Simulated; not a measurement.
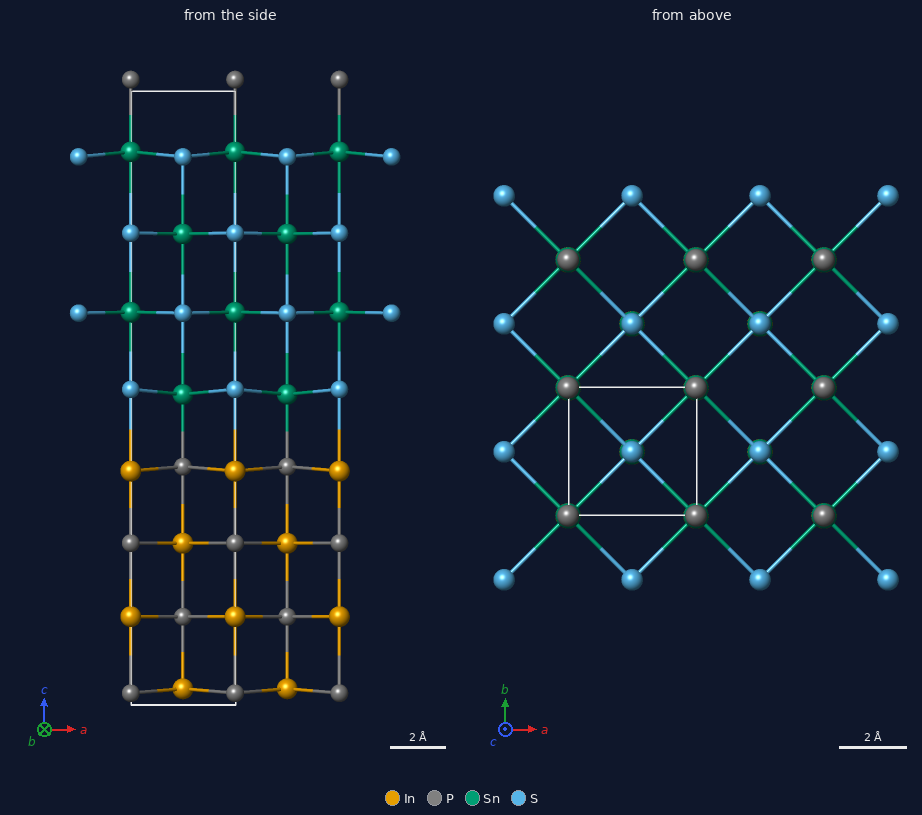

A ball-and-stick picture of a periodic stack of two materials, seen from the side and from above; the box is the simulation cell in a reduced setting, and 2×2 cells are drawn in the plane (a layer on the cell's face shows at both ends).

### Which crystals and which planes make up the interface?

InP (1 0 0) (Fm-3m, 8 atoms) and SnS (1 0 0) (Fm-3m, 8 atoms).

### Give the in-plane cell and the period of the stack.

The in-plane vectors are 3.86 and 3.86 Å long, those of InP, to which SnS is strained; the stack repeats after 22.7 Å.

The atoms and the stacking vector were relaxed with the program, DFT PBEsol, scalar-relativistic, plane waves, PAW, the in-plane cell held. The two parents, named as they started, are listed structures, not always the stable forms, and thin layers can change their stacking on relaxation.

The PBEsol cell relaxation behind this (16 atoms in its input) took 7.5 min of wall time on 2 threads of Arm Neoverse V1, with a peak memory of 1.5 GiB. The host was shared, so the time is rough. The program was a development build.
